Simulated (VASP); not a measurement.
# Magnetic order in a calculation of Dy

Dy, hexagonal, space group P6₃/mmc (No. 194). Collinear spins, PBE in VASP. Red arrows stand for moments up, blue ones for moments down; the arrows' direction in space is only a way to draw them. Thin lines mark a cell that repeats in the calculation.

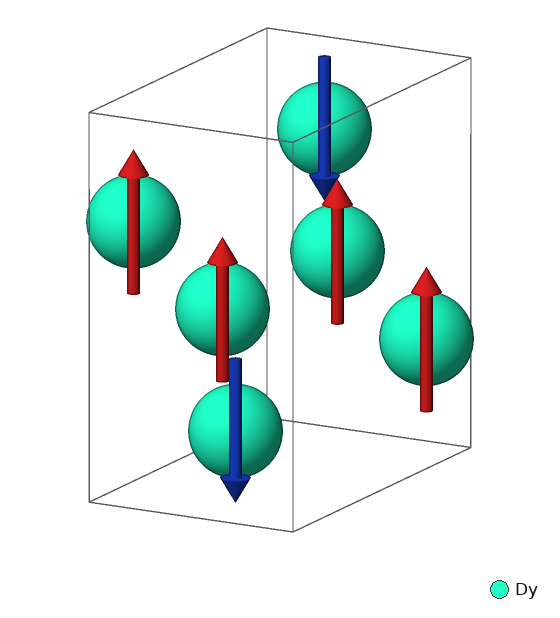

The Dy atoms carry 4.58 μB each, as VASP attributes them to the atoms. Counted once each, as many moments point up as down, so the order is antiferromagnetic; the picture shows some atoms more than once. Seen from any one Dy atom, of the 6 Dy at 3.50 Å, 2 are parallel and 4 antiparallel; of the 6 Dy at 3.59 Å, 2 are parallel and 4 antiparallel; all six Dy at 5.02 Å are parallel. One run doesn't tell whether another order has a lower energy.

Measured cost: 8.9 min on 1 MPI rank of Intel Xeon 6975P-C (Granite Rapids), shared host (VASP, SCF, PBE, spin-polarised, Dy, 4 atoms, k-mesh 6×6×3, cutoff 410 eV).
